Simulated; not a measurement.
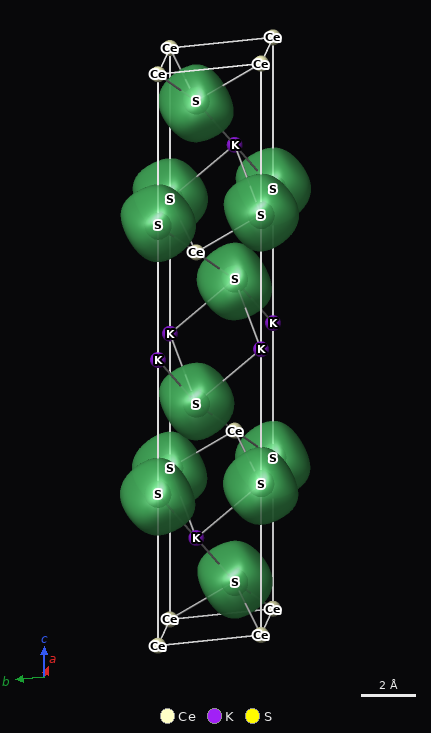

KCeS$_{2}$. Isosurface of the electron localisation function at 0.65 (green), seen at an oblique angle. Only the valence region is drawn (cores and ρ < 0.01 e/Å³ removed). Sticks mark near contacts.

Space group R-3m; a structure from a database of computed crystals, not necessarily the ambient phase; the SCF solution may not be the lowest one; no Hubbard U on the f states and no spin–orbit coupling; spin-polarised.

Method: Kohn-Sham DFT of a periodic cell, PBE, built-in PAW.

Core electrons are frozen (PAW), and the valence fields are smoothed inside the atomic spheres.

The calculation's input:

```
crystal:
  lattice:
    - [2.1179186841, 1.2227809224, 7.3250765712]
    - [-2.1179186841, 1.2227809224, 7.3250765712]
    - [0.0, -2.4455618448, 7.3250765712]
  atoms:
    - { symbol: Ce, position: [0.0, 0.0, 0.0], spin: 1.0 }
    - { symbol: K, position: [0.5, 0.5, 0.5] }
    - { symbol: S, position: [0.73611808, 0.73611808, 0.73611808] }
    - { symbol: S, position: [0.26388192, 0.26388192, 0.26388192] }
hamiltonian:
  xc: pbe
  pseudopotentials: { kind: paw }
magnetization:
  spin_polarized: true
kpoints:
  mp_grid: { grid: [7, 7, 7] }
scf:
  occupations: { method: fermi_dirac, width: 0.05 }
output:
  forces: true
  stress: true
  write_density: true
  write_potential: true
  elf: true
  volumetric_format: npy
relax:
  f_tol: 0.01
  max_steps: 40
  cell: { stress_tol: 0.05 }
```

Launched as:

```sh
dft run input.yaml --threads 2 --pin off --max-ram 5632MiB --backend cpu --events-out ev --progress --plain --runs-dir out
```

Below, planes, directions and counts refer to the conventional cell (a = 4.23 Å, b = 4.23 Å, c = 22.08 Å, α = 90.00°, β = 90.00°, γ = 120.00°).

The fields are those of the run's last geometry, not of the input's.

**Where are the electrons localised?**

At this value the surface marks out six regions wrapped around S (the valence shell of each), counted in one cell of 12 atoms. Any copies at cell faces, edges or corners count once.

Values along the shortest contacts:
Ce–S (2.88 Å): the ELF peaks at about 0.85 in the valence shell of S, 0.8 Å from its nucleus, and drops to about 0.20 between the two atoms: no localised pair shows between them. K–S (3.26 Å): the ELF peaks at about 0.85 in the valence shell of S, 0.9 Å from its nucleus, and drops to about 0.05 between the two atoms (a closed-shell, largely ionic contact).

Time and hardware: the PBE cell relaxation behind this (4 atoms in its input) took 13 s on 2 threads of AMD EPYC 9R45 (Zen 5), with a peak memory of 0.69 GiB. The host was shared, and the program was a development build.
